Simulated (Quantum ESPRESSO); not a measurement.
**Band-structure run of SnSe (part 1 of 2)**

The run: band-structure run of SnSe (4 atoms in the cell). Method and program: Kohn-Sham DFT of a periodic cell, PBEsol, GBRV 1.5 PBEsol, no spin polarisation (Quantum ESPRESSO 7.5).

The structure derives from a Materials Project entry.

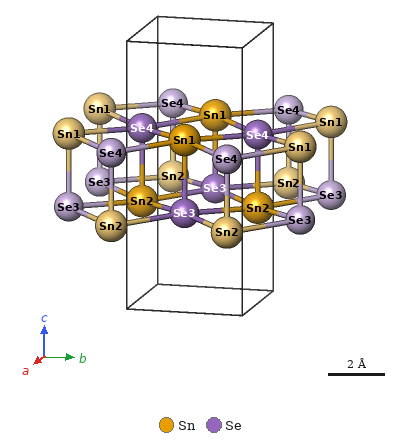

The input geometry (ball-and-stick view of the cell of the calculation, with the vacuum cut short, seen slightly off an axis; neighbours outside the cell are drawn fainter; atoms are numbered from 1 in the order of the input). An atom can appear more than once, as a periodic image. Near neighbours in the periodic cell (some may lie outside the picture): Sn has 5 Se at 2.68 to 3.03 Å; Se has 5 Sn at 2.68 to 3.03 Å.

The input
```
&CONTROL
  calculation = 'scf'
  prefix = 'pwscf'
  outdir = './tmp'
  pseudo_dir = './pseudo'
  tprnfor = .true.
  tstress = .true.
  disk_io = 'low'
/
&SYSTEM
  ibrav = 0
  celldm(1) = 8
  nat = 4
  ntyp = 2
  ecutwfc = 68
  ecutrho = 544
  nbnd = 28
  occupations = 'smearing'
  smearing = 'fd'
  degauss = 0.00367493
/
&ELECTRONS
  conv_thr = 8d-10
  electron_maxstep = 120
  mixing_beta = 0.5
/
ATOMIC_SPECIES
Sn   118.7100 sn_pbesol_v1.4.uspp.F.UPF
Se    78.9710 se_pbesol_v1.uspp.F.UPF
CELL_PARAMETERS alat
  1.0122618970560   0.0000000000000   0.0000000000000
  0.0000000000000   1.0122618970560   0.0000000000000
  0.0000000000000   0.0000000000000   2.5961747557225
ATOMIC_POSITIONS crystal
Sn     0.0000000000    0.5000000000    0.6277708900
Sn     0.5000000000    0.0000000000    0.3722291100
Se     0.0000000000    0.5000000000    0.3839605100
Se     0.5000000000    0.0000000000    0.6160394900
K_POINTS automatic
6 6 3 0 0 0
```

File bands.in
```
&CONTROL
  calculation = 'bands'
  prefix = 'pwscf'
  outdir = './tmp'
  pseudo_dir = './pseudo'
  disk_io = 'low'
  verbosity = 'high'
/
&SYSTEM
  ibrav = 0
  celldm(1) = 8
  nat = 4
  ntyp = 2
  ecutwfc = 68
  ecutrho = 544
  nbnd = 28
  occupations = 'smearing'
  smearing = 'fd'
  degauss = 0.00367493
/
&ELECTRONS
  conv_thr = 1d-08
  electron_maxstep = 120
  mixing_beta = 0.5
  diago_full_acc = .true.
  startingwfc = 'random'
/
ATOMIC_SPECIES
Sn   118.7100 sn_pbesol_v1.4.uspp.F.UPF
Se    78.9710 se_pbesol_v1.uspp.F.UPF
CELL_PARAMETERS alat
  1.0122618970560   0.0000000000000   0.0000000000000
  0.0000000000000   1.0122618970560   0.0000000000000
  0.0000000000000   0.0000000000000   2.5961747557225
ATOMIC_POSITIONS crystal
Sn     0.0000000000    0.5000000000    0.6277708900
Sn     0.5000000000    0.0000000000    0.3722291100
Se     0.0000000000    0.5000000000    0.3839605100
Se     0.5000000000    0.0000000000    0.6160394900
K_POINTS crystal
60
 0.0000000000  0.0000000000  0.0000000000 1
 0.0000000000  0.0714285714  0.0000000000 1
 0.0000000000  0.1428571429  0.0000000000 1
 0.0000000000  0.2142857143  0.0000000000 1
 0.0000000000  0.2857142857  0.0000000000 1
 0.0000000000  0.3571428571  0.0000000000 1
 0.0000000000  0.4285714286  0.0000000000 1
 0.0000000000  0.5000000000  0.0000000000 1
 0.0714285714  0.5000000000  0.0000000000 1
 0.1428571429  0.5000000000  0.0000000000 1
 0.2142857143  0.5000000000  0.0000000000 1
 0.2857142857  0.5000000000  0.0000000000 1
 0.3571428571  0.5000000000  0.0000000000 1
 0.4285714286  0.5000000000  0.0000000000 1
 0.5000000000  0.5000000000  0.0000000000 1
 0.4500000000  0.4500000000  0.0000000000 1
 0.4000000000  0.4000000000  0.0000000000 1
 0.3500000000  0.3500000000  0.0000000000 1
 0.3000000000  0.3000000000  0.0000000000 1
 0.2500000000  0.2500000000  0.0000000000 1
 0.2000000000  0.2000000000  0.0000000000 1
 0.1500000000  0.1500000000  0.0000000000 1
 0.1000000000  0.1000000000  0.0000000000 1
 0.0500000000  0.0500000000  0.0000000000 1
 0.0000000000  0.0000000000  0.0000000000 1
 0.0000000000  0.0000000000  0.2500000000 1
 0.0000000000  0.0000000000  0.5000000000 1
 0.0000000000  0.0714285714  0.5000000000 1
 0.0000000000  0.1428571429  0.5000000000 1
 0.0000000000  0.2142857143  0.5000000000 1
 0.0000000000  0.2857142857  0.5000000000 1
 0.0000000000  0.3571428571  0.5000000000 1
 0.0000000000  0.4285714286  0.5000000000 1
 0.0000000000  0.5000000000  0.5000000000 1
 0.0714285714  0.5000000000  0.5000000000 1
 0.1428571429  0.5000000000  0.5000000000 1
 0.2142857143  0.5000000000  0.5000000000 1
 0.2857142857  0.5000000000  0.5000000000 1
 0.3571428571  0.5000000000  0.5000000000 1
 0.4285714286  0.5000000000  0.5000000000 1
 0.5000000000  0.5000000000  0.5000000000 1
 0.4583333333  0.4583333333  0.5000000000 1
 0.4166666667  0.4166666667  0.5000000000 1
 0.3750000000  0.3750000000  0.5000000000 1
 0.3333333333  0.3333333333  0.5000000000 1
 0.2916666667  0.2916666667  0.5000000000 1
 0.2500000000  0.2500000000  0.5000000000 1
 0.2083333333  0.2083333333  0.5000000000 1
 0.1666666667  0.1666666667  0.5000000000 1
 0.1250000000  0.1250000000  0.5000000000 1
 0.0833333333  0.0833333333  0.5000000000 1
 0.0416666667  0.0416666667  0.5000000000 1
 0.0000000000  0.0000000000  0.5000000000 1
 0.0000000000  0.5000000000  0.0000000000 1
 0.0000000000  0.5000000000  0.2500000000 1
 0.0000000000  0.5000000000  0.5000000000 1
 0.5000000000  0.5000000000  0.0000000000 1
 0.5000000000  0.5000000000  0.1666666667 1
 0.5000000000  0.5000000000  0.3333333333 1
 0.5000000000  0.5000000000  0.5000000000 1
```

Run as:
```bash
OMP_NUM_THREADS=1 mpirun -n 2 pw.x -nk 2 -in pw.in > pw.out
OMP_NUM_THREADS=1 mpirun -n 2 pw.x -nk 2 -in bands.in > bands.out
```

What the program printed
```
This program is part of the open-source Quantum ESPRESSO suite
     for quantum simulation of materials; please cite
         "P. Giannozzi et al., J. Phys.:Condens. Matter 21 395502 (2009);
         "P. Giannozzi et al., J. Phys.:Condens. Matter 29 465901 (2017);
         "P. Giannozzi et al., J. Chem. Phys. 152 154105 (2020);
          URL
     in publications or presentations arising from this work. More details at

     Message from routine setup:
     using ibrav=0 with symmetry is DISCOURAGED, use correct ibrav instead

     K-points division:     npool     =       2
     Subspace diagonalization in iterative solution of the eigenvalue problem:
     a serial algorithm will be used

     G-vector sticks info
     --------------------
     sticks:   dense  smooth     PW     G-vecs:    dense   smooth      PW
     Sum        2837    1425    405               291583   103221   15647

     Using Slab Decomposition

     bravais-lattice index     =            0
     lattice parameter (alat)  =       8.0000  a.u.
     unit-cell volume          =    1362.0394 (a.u.)^3
     number of atoms/cell      =            4
     number of atomic types    =            2
     number of electrons       =        40.00
     number of Kohn-Sham states=           28
     kinetic-energy cutoff     =      68.0000  Ry
     charge density cutoff     =     544.0000  Ry
     scf convergence threshold =      8.0E-10
     mixing beta               =       0.5000
     number of iterations used =            8  plain     mixing
     Exchange-correlation= SLA  PW   PSX  PSC
                           (   1   4  10   8   0   0   0)

     celldm(1)=   8.000000  celldm(2)=   0.000000  celldm(3)=   0.000000
     celldm(4)=   0.000000  celldm(5)=   0.000000  celldm(6)=   0.000000

     crystal axes: (cart. coord. in units of alat)
               a(1) = (   1.012262   0.000000   0.000000 )
               a(2) = (   0.000000   1.012262   0.000000 )
               a(3) = (   0.000000   0.000000   2.596175 )

     reciprocal axes: (cart. coord. in units 2 pi/alat)
               b(1) = (  0.987887  0.000000  0.000000 )
               b(2) = (  0.000000  0.987887  0.000000 )
               b(3) = (  0.000000  0.000000  0.385182 )

     PseudoPot. # 1 for Sn read from file:
     sn_pbesol_v1.4.uspp.F.UPF
     Pseudo is Ultrasoft + core correction, Zval = 14.0
     Generated by new atomic code, or converted to UPF format
     Using radial grid of  891 points,  6 beta functions with:
                l(1) =   0
                l(2) =   0
                l(3) =   1
                l(4) =   1
                l(5) =   2
                l(6) =   2
     Q(r) pseudized with  8 coefficients,  rinner =    1.350   1.350   1.350
                                                       1.350   1.350

     PseudoPot. # 2 for Se read from file:
     se_pbesol_v1.uspp.F.UPF
     Pseudo is Ultrasoft + core correction, Zval =  6.0
     Generated by new atomic code, or converted to UPF format
     Using radial grid of  877 points,  6 beta functions with:
                l(1) =   0
                l(2) =   0
                l(3) =   1
                l(4) =   1
                l(5) =   2
                l(6) =   2
     Q(r) pseudized with  8 coefficients,  rinner =    1.300   1.300   1.300
                                                       1.300   1.300

     atomic species   valence    mass     pseudopotential
     Sn               14.00   118.71000     Sn( 1.00)
     Se                6.00    78.97100     Se( 1.00)

     16 Sym. Ops., with inversion, found ( 8 have fractional translation)

   Cartesian axes

     site n.     atom                  positions (alat units)
         1        Sn     tau(   1) = (   0.0000000   0.5061309   1.6298029  )
         2        Sn     tau(   2) = (   0.5061309   0.0000000   0.9663718  )
         3        Se     tau(   3) = (   0.0000000   0.5061309   0.9968286  )
         4        Se     tau(   4) = (   0.5061309   0.0000000   1.5993462  )

     number of k points=    20  Fermi-Dirac smearing, width (Ry)=  0.0037
                       cart. coord. in units 2pi/alat
        k(    1) = (   0.0000000   0.0000000   0.0000000), wk =   0.0185185
        k(    2) = (   0.0000000   0.0000000   0.1283940), wk =   0.0370370
        k(    3) = (   0.0000000   0.1646478   0.0000000), wk =   0.0740741
        k(    4) = (   0.0000000   0.1646478   0.1283940), wk =   0.1481481
        k(    5) = (   0.0000000   0.3292955   0.0000000), wk =   0.0740741
        k(    6) = (   0.0000000   0.3292955   0.1283940), wk =   0.1481481
        k(    7) = (   0.0000000  -0.4939433   0.0000000), wk =   0.0370370
        k(    8) = (   0.0000000  -0.4939433   0.1283940), wk =   0.0740741
        k(    9) = (   0.1646478   0.1646478   0.0000000), wk =   0.0740741
        k(   10) = (   0.1646478   0.1646478   0.1283940), wk =   0.1481481
        k(   11) = (   0.1646478   0.3292955   0.0000000), wk =   0.1481481
        k(   12) = (   0.1646478   0.3292955   0.1283940), wk =   0.2962963
        k(   13) = (   0.1646478  -0.4939433   0.0000000), wk =   0.0740741
        k(   14) = (   0.1646478  -0.4939433   0.1283940), wk =   0.1481481
        k(   15) = (   0.3292955   0.3292955   0.0000000), wk =   0.0740741
        k(   16) = (   0.3292955   0.3292955   0.1283940), wk =   0.1481481
        k(   17) = (   0.3292955  -0.4939433   0.0000000), wk =   0.0740741
        k(   18) = (   0.3292955  -0.4939433   0.1283940), wk =   0.1481481
        k(   19) = (  -0.4939433  -0.4939433   0.0000000), wk =   0.0185185
        k(   20) = (  -0.4939433  -0.4939433   0.1283940), wk =   0.0370370

     Dense  grid:   291583 G-vectors     FFT dimensions: (  64,  64, 160)

     Smooth grid:   103221 G-vectors     FFT dimensions: (  48,  48, 120)

     Initial potential from superposition of free atoms

     starting charge      37.9998, renormalised to      40.0000

     negative rho (up, down):  1.895E-04 0.000E+00
     Starting wfcs are   26 randomized atomic wfcs +    2 random wfcs

     Self-consistent Calculation

     iteration #  1     ecut=    68.00 Ry     beta= 0.50
     Davidson diagonalization with overlap
     ethr =  1.00E-02,  avg # of iterations =  8.1

     negative rho (up, down):  2.842E-08 0.000E+00

     total energy              =    -404.23127059 Ry
     estimated scf accuracy    <       1.27007265 Ry

     iteration #  2     ecut=    68.00 Ry     beta= 0.50
     Davidson diagonalization with overlap
     ethr =  3.18E-03,  avg # of iterations =  2.0

     total energy              =    -404.52786248 Ry
     estimated scf accuracy    <       0.09859343 Ry

     iteration #  3     ecut=    68.00 Ry     beta= 0.50
     Davidson diagonalization with overlap
     ethr =  2.46E-04,  avg # of iterations =  2.9

     total energy              =    -404.54658792 Ry
     estimated scf accuracy    <       0.00699951 Ry

     iteration #  4     ecut=    68.00 Ry     beta= 0.50
     Davidson diagonalization with overlap
     ethr =  1.75E-05,  avg # of iterations =  5.8

     total energy              =    -404.54721100 Ry
     estimated scf accuracy    <       0.00105800 Ry

     iteration #  5     ecut=    68.00 Ry     beta= 0.50
     Davidson diagonalization with overlap
     c_bands:  1 eigenvalues not converged
     ethr =  2.64E-06,  avg # of iterations =  4.3

     total energy              =    -404.54736076 Ry
     estimated scf accuracy    <       0.00012884 Ry

     iteration #  6     ecut=    68.00 Ry     beta= 0.50
     Davidson diagonalization with overlap
     ethr =  3.22E-07,  avg # of iterations =  4.4

     total energy              =    -404.54740316 Ry
     estimated scf accuracy    <       0.00000742 Ry

     iteration #  7     ecut=    68.00 Ry     beta= 0.50
     Davidson diagonalization with overlap
     ethr =  1.85E-08,  avg # of iterations =  7.8

     total energy              =    -404.54741286 Ry
     estimated scf accuracy    <       0.00000138 Ry

     iteration #  8     ecut=    68.00 Ry     beta= 0.50
     Davidson diagonalization with overlap
     ethr =  3.44E-09,  avg # of iterations =  4.0

     total energy              =    -404.54741345 Ry
     estimated scf accuracy    <       0.00000007 Ry

     iteration #  9     ecut=    68.00 Ry     beta= 0.50
     Davidson diagonalization with overlap
     ethr =  1.63E-10,  avg # of iterations =  7.1
```

The PBEsol band structure behind this (4 atoms in its input) took 6.5 min on 2 MPI ranks of Intel Xeon 6975P-C (Granite Rapids). The host was shared, so the time is rough.
